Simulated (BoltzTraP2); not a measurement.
# P: S against the chemical potential

P (space group Pmna, No. 53), a = 3.270 Å, b = 34.879 Å and c = 4.366 Å. Bands from the unnamed code with LDA, interpolated and summed by BoltzTraP2 with a constant relaxation time.

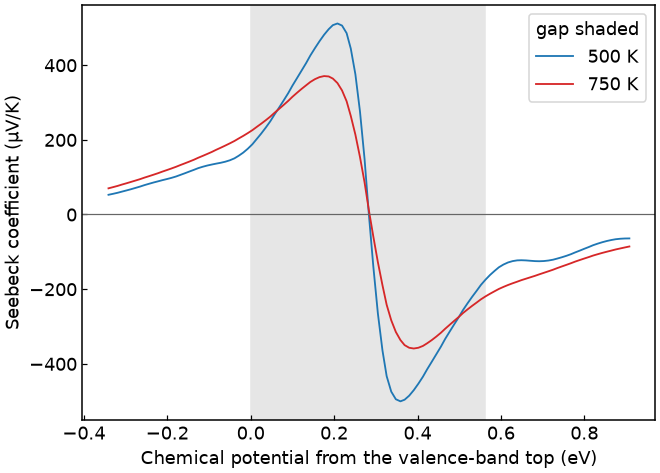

At 500 K S reaches 512 µV/K on the hole side of the gap and −501 µV/K on the electron side. It passes through zero at 0.28 eV, where the parts of holes and electrons cancel, close to the middle of the gap. The rule of Goldsmid and Sharp, E_g ≈ 2e|S|T at the largest |S|, gives 0.51 eV; the gap of these bands is 0.56 eV. LDA tends to make gaps too small, and the peaks with them. The structure is taken as given: this run doesn't tell whether it is the form that the compound takes at room conditions.

The underlying crystal structure is not the ambient form of P, or its cell was measured under non-ambient conditions.

Unless a measurement is named, the values are calculated.

Measured cost of this study's runs, whether or not they are used above (LDA, P, 4 atoms), all on 2 threads of Intel Xeon 6975P-C (Granite Rapids), shared host:

| program | run | k-mesh | cutoff | dense mesh | wall time |
| --- | --- | --- | --- | --- | --- |
| unnamed code | cell relaxation | 12×1×8 | 420 eV | – | 8.7 s |
| unnamed code | SCF, dense-mesh levels and bands, from a saved state | 12×1×8 | 420 eV | 18×2×14 | 28 s |
| BoltzTraP2 | BoltzTraP2 interpolation and integration | – | – | 18×2×14 | 2.7 s |
